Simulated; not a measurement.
**Sn: stress in a strained cell**

Aim: deform Sn (x and y strained by -1.5 %, z held) and compute stress, forces and field gradients with LAPW, PAW and all-electron datasets made for the crystal.

Method: DFT PBE, scalar-relativistic.

### 1 The structure to begin with

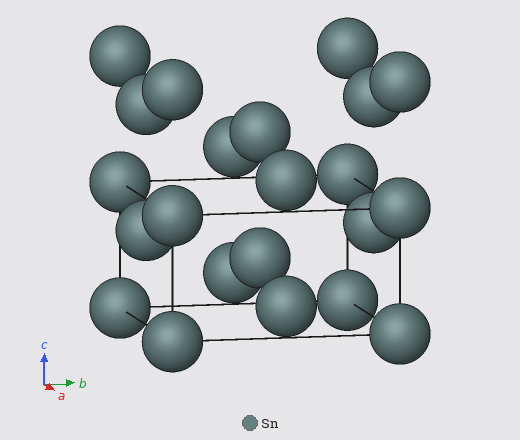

The starting structure, seen slightly off an axis (tin teal). 1×1×2 cells are drawn. Atoms on the faces are drawn again on the opposite ones. The cell drawn here is the conventional one.

Structure file:

```
CELL_PARAMETERS angstrom
-2.91585 2.91585 1.59065
2.91585 -2.91585 1.59065
2.91585 2.91585 -1.59065
ATOMIC_POSITIONS crystal
Sn 0.00000 0.00000 0.00000
Sn 0.75000 0.25000 0.50000
```

Atoms are numbered in the order of the input: Sn1, Sn2.

### 2 After the deformation

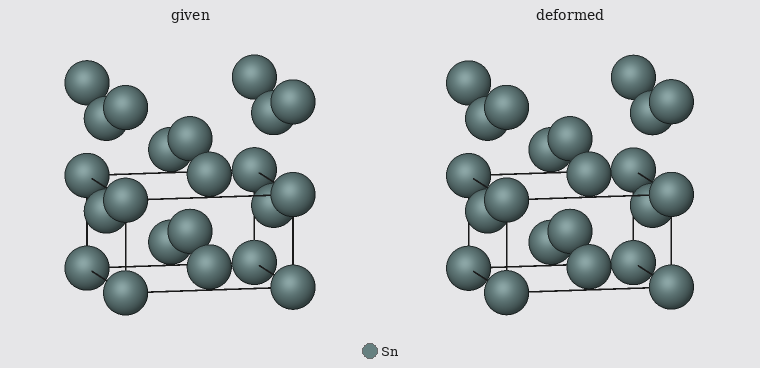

Given and deformed, at one scale.

Space group I4_1/amd before, I4_1/amd after.

### 3 LAPW, all electrons

input.yaml

```yaml
crystal:
  lattice:
    - [-2.87211225, 2.87211225, 1.59065]
    - [2.87211225, -2.87211225, 1.59065]
    - [2.87211225, 2.87211225, -1.59065]
  atoms:
    - { symbol: Sn, position: [0.0, 0.0, 0.0] }
    - { symbol: Sn, position: [0.75, 0.25, 0.5] }
kpoints:
  mp_grid: { grid: [15, 15, 15] }
scf:
  occupations: { method: fermi_dirac, width: 0.05 }
hamiltonian:
  xc: pbe
  pseudopotentials: { kind: all_electron, lapw: { basis_error: 0.0005 } }
output:
  forces: true
  stress: true
  eigenvalues: true
```

The program printed (excerpt; [...] marks lines left out):

```text
LAPW: plane waves up to 7.888 Å⁻¹, error target 5.0e-4 eV per atom; small_component_spin mean_spin; Sn in spheres of 1.490 Å, 22 of its electrons in bands, Dirac shells []
[...]
Pseudopotentials: kind: all_electron
Pseudopotential: Sn, LAPW, valence charge 22, Koelling and Harmon's equation, gaussian nucleus
Functional definition: PBE
[...]
Crystal: 2 atoms, lattice volume = 52.485 Å³
Basis set: ecut = 237.04363890967184 eV, 427 PW (Γ), FFT grids on a1+a2, a2, a3, exchange–correlation at level 2
Bands: 27, of which v1, the nominal top of the filled ones, is band 22 counted from 1 (21 counted from 0)
Symmetry: 16 space group operations
Space group: I41/amd (ITA 141), of the structure as read, at distance tolerance 3.7e-5 Å
k-points: 288 of 3375
[...]
SCF iter   1: F=—  HF=-336178.746533 eV  |F-HF|=—  |Δ(HF+E_count)|=         —  Δρ=1.05e-2  dr2=3.96e-2  ethr=8.96e-5  ⟨swp⟩=3.0  Hψ=53172  notcnv=0
[...]
SCF iter   8: F=-336178.728078 eV  HF=-336178.728078 eV  |F-HF|=9.43e-9  |Δ(HF+E_count)|=   6.04e-8  Δρ=6.22e-6  dr2=1.42e-8  ethr=8.51e-10  ⟨swp⟩=2.0  Hψ=22363  notcnv=0
[...]
SCF converged after 8 iterations
Free energy (F): -336178.728078 eV
[...]
E sigma→0 (E₀):  -336178.724462 eV
Entropy (-TS):   -0.007232 eV (-3.616 meV/atom)
Fermi energy:    14.303105 eV
[...]
--- Forces (eV/Å), atoms counted from 1 ---
  atom   1  Sn     0.00000000    -0.00000000     0.00000000
  atom   2  Sn     0.00000000     0.00000000     0.00000000
[...]
--- Stress (GPa, compression-positive) ---
        5.296977       0.000000       0.000000
        0.000000       5.296977       0.000000
        0.000000       0.000000       3.291986
  P = ⅓ Tr σ = 4.6286 GPa (46.286 kbar)
--- Band table (eV; the first three rows and the last of 288) ---
  k-point 0: bands = ["-115.1175", "-115.1164", "-70.9117", "-70.9113", "-70.9005", "-70.9005", "-70.8913", "-70.8913", "-7.4229", "-7.3048", "-7.2837", "-7.2453", "-7.1007", "-7.1007", "-7.0871", "-7.0871", "-6.9840", "-6.8624", "2.9156", "10.9466", "12.2973", "12.2973", "17.2829", [...]
[...]
```

Run time: 79 s. Hardware: 1 thread, shared host.

Result: pressure 4.63 GPa; no gap.

### 4 Frozen-core PAW

input.yaml: that of step 3 with these lines changed.

```diff
@@ -14,3 +14,3 @@
   xc: pbe
-  pseudopotentials: { kind: all_electron, lapw: { basis_error: 0.0005 } }
+  pseudopotentials: { kind: paw }
 output:
@@ -19 +19,2 @@
   eigenvalues: true
+  efg: { contact_densities: true }
```

The program printed (excerpt; [...] marks lines left out):

```text
Sn: output.efg is read without spin–orbit coupling, which moves field gradients at and beside such atoms by some per cent and up to a factor of two; PAW files take it under magnetization.noncollinear and magnetization.spin_orbit
[...]
Pseudopotentials: kind: paw
Pseudopotential: Sn, paw, valence charge 14, recommended cutoff 420 eV (normal)
[... 1 set-up line as earlier in the session ...]
[...]
Crystal: 2 atoms, lattice volume = 52.485 Å³
Basis set: ecut = 420 eV, 1013 PW (Γ), exchange–correlation on 60×60×60 points (8 copies of the dense FFT grid, shifted against one another)
Bands: 18, of which v1, the nominal top of the filled ones, is band 14 counted from 1 (13 counted from 0)
[... 2 set-up lines as earlier in the session ...]
k-points: 288 of 3375
[...]
  atom   1  Sn    -0.00000000     0.00000000     0.00000000
  atom   2  Sn    -0.00000000     0.00000000     0.00000000
[...]
--- Stress (GPa, compression-positive) ---
        5.297406       0.000000      -0.000000
        0.000000       5.297406       0.000000
        0.000000       0.000000       3.290879
  P = ⅓ Tr σ = 4.6286 GPa (46.286 kbar)
--- PAW observables at the nuclei: V_zz in 10²¹ V/m², potentials from the cell's mean, atoms counted from 1 ---
  atom   1  Sn V_zz =    +5.263996   η = 0.0000   by run symmetry: allowed
            electrostatic potential = -8175.174353 V   contact ρ = 1236404.520767 e/Å³
  atom   2  Sn V_zz =    +5.263996   η = 0.0000   by run symmetry: allowed
            electrostatic potential = -8175.174353 V   contact ρ = 1236404.520767 e/Å³
--- Band table (eV; the first three rows and the last of 288) ---
  k-point 0: bands = ["-10.4648", "-10.3489", "-10.3254", "-10.2893", "-10.1440", "-10.1440", "-10.1305", "-10.1305", "-10.0255", "-9.9040", "-0.1308", "7.9001", "9.2512", "9.2512", "14.2373", "17.7970", "17.7970", "18.0855"]
[...]
```

Run time: 17 s. Hardware: 1 thread, shared host.

Result: pressure 4.63 GPa; no gap; Vzz Sn1 5.26 (η = 0.00) (10²¹ V/m²).

### 5 Datasets made for this crystal

input.yaml: that of step 4 with these lines changed.

```diff
@@ -14,3 +14,3 @@
   xc: pbe
-  pseudopotentials: { kind: paw }
+  pseudopotentials: { kind: all_electron, datasets: crystal }
 output:
```

The program printed (excerpt; [...] marks lines left out):

```text
[...]
band count auto-derived: 20 (N_el = 28.0; filled up to band 14; 18 by the electrons, moments and atoms)
Sn: output.efg is read without spin–orbit coupling, which moves field gradients at and beside such atoms by some per cent and up to a factor of two; PAW files take it under magnetization.noncollinear and magnetization.spin_orbit
[...]
[... 1 set-up line as earlier in the session ...]
Pseudopotential: Sn, paw, valence charge 14, recommended cutoff 260 eV (normal), Koelling and Harmon's equation, gaussian nucleus
[... 1 set-up line as earlier in the session ...]
[...]
Crystal: 2 atoms, lattice volume = 52.485 Å³
Basis set: ecut = 260 eV, 509 PW (Γ), exchange–correlation on 48×48×48 points (8 copies of the dense FFT grid, shifted against one another)
Bands: 20, of which v1, the nominal top of the filled ones, is band 14 counted from 1 (13 counted from 0)
[... 1 set-up line as earlier in the session ...]
[...]
  atom   1  Sn    -0.00000000     0.00000000     0.00000000
  atom   2  Sn     0.00000000    -0.00000000     0.00000000
[...]
--- Stress (GPa, compression-positive) ---
        5.297039       0.000000      -0.000000
        0.000000       5.297039      -0.000000
        0.000000      -0.000000       3.291446
  P = ⅓ Tr σ = 4.6285 GPa (46.285 kbar)
--- PAW observables at the nuclei: V_zz in 10²¹ V/m², potentials from the cell's mean, atoms counted from 1 ---
  atom   1  Sn V_zz =    +5.320449   η = 0.0000   by run symmetry: allowed
            electrostatic potential = -8175.117416 V   contact ρ = 1236316.608530 e/Å³
  atom   2  Sn V_zz =    +5.320449   η = 0.0000   by run symmetry: allowed
            electrostatic potential = -8175.117416 V   contact ρ = 1236316.608530 e/Å³
--- Band table (eV; the first three rows and the last of 288) ---
  k-point 0: bands = ["-7.4230", "-7.3044", "-7.2837", "-7.2448", "-7.1003", "-7.1003", "-7.0868", "-7.0868", "-6.9840", "-6.8625", "2.9157", "10.9467", "12.2973", "12.2973", "17.2829", "20.8413", "20.8413", "21.1311"]
[...]
```

Wall time 40 s (1 thread, shared host).

This run gives: pressure 4.63 GPa; no gap; Vzz Sn1 5.32 (η = 0.00) (10²¹ V/m²).

### 6 Stress and forces compared

Stress (GPa, compression positive):

```
          method    xx    yy    zz    yz    xz    xy
            LAPW  5.30  5.30  3.29  0.00  0.00  0.00
             PAW  5.30  5.30  3.29  0.00  0.00  0.00
crystal datasets  5.30  5.30  3.29  0.00  0.00  0.00
```

| method | pressure (GPa) | Vzz Sn1 (10²¹ V/m²) | SCF cycles, all passes | time |
| --- | --- | --- | --- | --- |
| LAPW | 4.63 | – | 8 | 79 s |
| PAW | 4.63 | 5.26 | 6 | 17 s |
| crystal datasets | 4.63 | 5.32 | 7 | 40 s |

### 7 What came out

```
                                 quantity                                           value
                                 pressure  LAPW 4.63, PAW 4.63, crystal datasets 4.63 GPa
largest shear or deviatoric stress (LAPW)                                        1.34 GPa
```

The largest part of the stress beyond the pressure is 1.34 GPa in size, in the zz component; the atoms are carried along and not relaxed. No run of the undeformed cell stands beside it, so the pressure holds what the given cell had before the change. PAW: stress within 0.01 GPa of LAPW. Crystal datasets: stress within 0.01 GPa of LAPW.
